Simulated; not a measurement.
**A series of single points on Sn**

System: Sn (Immm, 1 atom in the cell).
Method: DFT r2SCAN, scalar-relativistic, plane waves, PAW, no spin polarisation.

The 5 runs differ only in the geometry, by a strain of the cell at fixed fractional positions. Against run 3, the strain is εxx = η and εyy = η. The structure derives from a Materials Project entry.

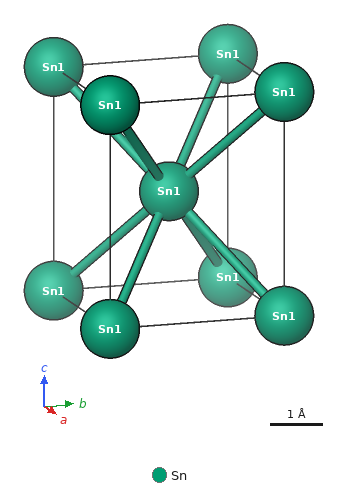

Figure 1. The structure of run 3 (ball-and-stick view of the cell 2 times as large as that of the calculation, set on its symmetry axes, seen slightly off an axis; atoms are numbered from 1 in the order of the input). An atom can appear more than once, as a periodic image.

**Input of run 3**
```yaml
crystal:
  lattice:
    - [-1.726539, 1.775547, 2.2214249]
    - [1.726539, -1.775547, 2.2214249]
    - [1.726539, 1.775547, -2.2214249]
  atoms:
    - { symbol: Sn, position: [0.0, 0.0, 0.0] }
basis:
  ecutwfc: 500
kpoints:
  mp_grid: { grid: [20, 20, 20] }
hamiltonian:
  xc: r2scan
scf:
  occupations: { method: gaussian, width: 0.15 }
output:
  forces: true
  stress: true
  eigenvalues: true
```

Command:
```bash
dft run input.yaml --threads 1 --pin off --max-ram 2560MiB --backend cpu --events-out ev --progress --plain --runs-dir out
```

Run 2 differs from it as follows:
```diff
-    - [-1.726539, 1.775547, 2.2214249]
-    - [1.726539, -1.775547, 2.2214249]
-    - [1.726539, 1.775547, -2.2214249]
+    - [-1.683375525, 1.731158325, 2.2214249]
+    - [1.683375525, -1.731158325, 2.2214249]
+    - [1.683375525, 1.731158325, -2.2214249]
```

**Results, with one run withheld**

| run | strain parameter η (%) | free energy per atom, from the lowest run given (meV) | pressure (GPa) |
| --- | --- | --- | --- |
| 1 | −5.0000 | 57.68 | 6.90 |
| 2 | −2.5000 | ? | ? |
| 3 | 0.0000 | 0.00 | 0.06 |
| 4 | 2.5000 | 9.92 | −2.32 |
| 5 | 5.0000 | 39.41 | −4.09 |

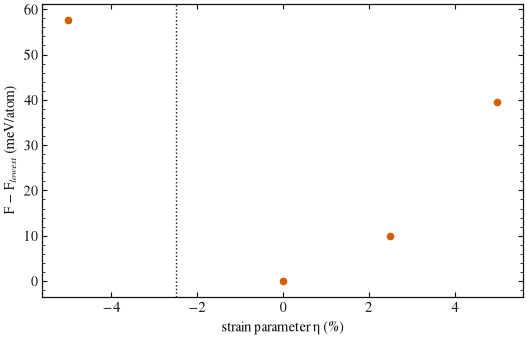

Figure 2. Free energy per atom of the runs given; the dotted line marks run 2.

Estimate the energy of run 2 from the others.

A quadratic polynomial in the coordinate, fitted to the 4 runs given, misses them by at most 1.37 meV per atom. With x = η − 0.6250, it reads F = 0.67203 + 0.6259 x + 1.9076 x² (meV per atom). At run 2 it gives 17.34 meV per atom, and the run itself gives 14.82. The fit has its minimum at η = 0.4609 %. The fit misses that run by 2.52 meV per atom.

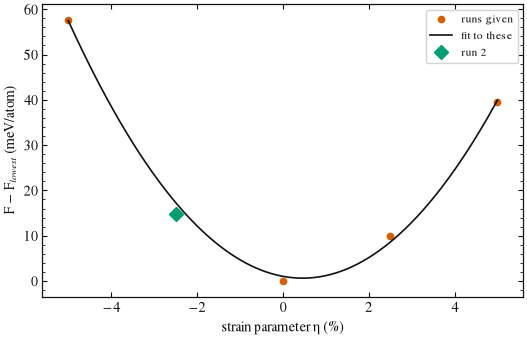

Figure 3. The fit and the withheld run.

**Output, shortened to warnings, some set-up lines, iterations and results (run 2)**
```
Basis set: ecut = 500 eV, 641 PW (Γ), exchange–correlation on 96×96×96 points (64 copies of the dense FFT grid, shifted against one another)
Symmetry: 8 space group operations
k-points: 1166 of 8000
Initial density: superposition of atomic densities (neutral atoms: chi_scale 0, normalization atom), corrected by the library's trained network
[...]
SCF iter   1: F=—  HF=-6038.378799 eV  |F-HF|=—  |Δ(HF+E_count)|=         —  Δρ=4.86e-3  dr2=3.00e-3  dr2_τ=3.15e-4  ethr=1.77e-3  ⟨swp⟩=5.0  Hψ=77184  notcnv=0
SCF iter   2: F=—  HF=-6038.386249 eV  |F-HF|=—  |Δ(HF+E_count)|=   7.45e-3  Δρ=2.25e-3  dr2=8.35e-4  dr2_τ=1.97e-5  ethr=2.14e-5  ⟨swp⟩=2.0  Hψ=30658  notcnv=0  defer=48
SCF iter   3: F=—  HF=-6038.386851 eV  |F-HF|=—  |Δ(HF+E_count)|=   6.02e-4  Δρ=5.90e-4  dr2=6.80e-5  dr2_τ=1.88e-6  ethr=5.97e-6  ⟨swp⟩=2.0  Hψ=14939  notcnv=0  defer=48
SCF iter   4: F=—  HF=-6038.386909 eV  |F-HF|=—  |Δ(HF+E_count)|=   5.82e-5  Δρ=6.26e-5  dr2=6.41e-7  dr2_τ=1.20e-8  ethr=4.86e-7  ⟨swp⟩=2.8  Hψ=19472  notcnv=0  defer=48
SCF iter   5: F=-6038.386910 eV  HF=-6038.386910 eV  |F-HF|=4.01e-8  |Δ(HF+E_count)|=   8.26e-7  Δρ=8.65e-6  dr2=2.46e-8  dr2_τ=4.64e-10  ethr=4.58e-9  ⟨swp⟩=2.3  Hψ=20373  …
SCF iter   6: F=-6038.386910 eV  HF=-6038.386910 eV  |F-HF|=6.17e-10  |Δ(HF+E_count)|=   4.74e-8  Δρ=1.18e-6  dr2=3.09e-10  dr2_τ=1.86e-11  ethr=1.76e-10  ⟨swp⟩=3.4  Hψ=45591 …
SCF 1 converged in 6 iterations: F = -6038.386910 eV  dr2 = 3.09e-10
SCF converged after 6 iterations
Free energy (F): -6038.386910 eV
Harris-Foulkes:  -6038.386910 eV  (|F-HF|=6.17e-10)
Internal energy: -6038.381310 eV  (E = F + TS)
E sigma→0 (E₀):  -6038.384110 eV
Entropy (-TS):   -0.005600 eV (-5.600 meV/atom)
Fermi energy:    11.633032 eV
--- Per-component energies (eV) ---
  E_band       = -80.310930
  E_kinetic    = 186.387600
  E_local      = -790.084629  (includes V_loc(G=0)·N_el)
  E_nonlocal   = -33.127859
  E_hartree    = 508.170958
  E_xc         = -375.420799
  E_vxc        = -105.554967  (∫ρ·V_xc dr)
  E_paw        = -4157.532021  (= ΣΔE_a)
  E_vpaw       = -361.065849  (= ΣTr[D̂ρ^β])
  E_aug_tail   = -0.000000  (compensation charges beyond the density's cutoff)
  E_vtau       = 6.792740  (kinetic-family band-sum trace: ∫τ·v_τ [+ j·A + Jᵃ·Aᵃ] dr)
  E_ewald      = -1377.509880
  E_core_change = 0.735320  (= ΣΔE_core)
  E_smearing   = -0.005600  (= −TS)
  E_closure    = 0.000000  (closes the sum)
  Σ components = -6038.386910   (vs F -6038.386910, Δ=0.00e0)
--- Forces (eV/Å), atoms counted from 1 ---
  atom   1  Sn     0.00000000     0.00000000     0.00000000
  max |Σ_I F_I| component: 0.00e0 eV/Å
--- Stress (GPa, compression-positive) ---
        4.005621       0.000000       0.000000
        0.000000       2.877171       0.000000
        0.000000       0.000000       2.503234
  P = ⅓ Tr σ = 3.1287 GPa (31.287 kbar)
```

Timing: 5 timed runs behind this (r2SCAN single point) took 27 to 44 s of wall time each (median 33 s), on one thread of Intel Xeon at 2.7 GHz. The hosts were shared, so the times are rough. The program was a development build.
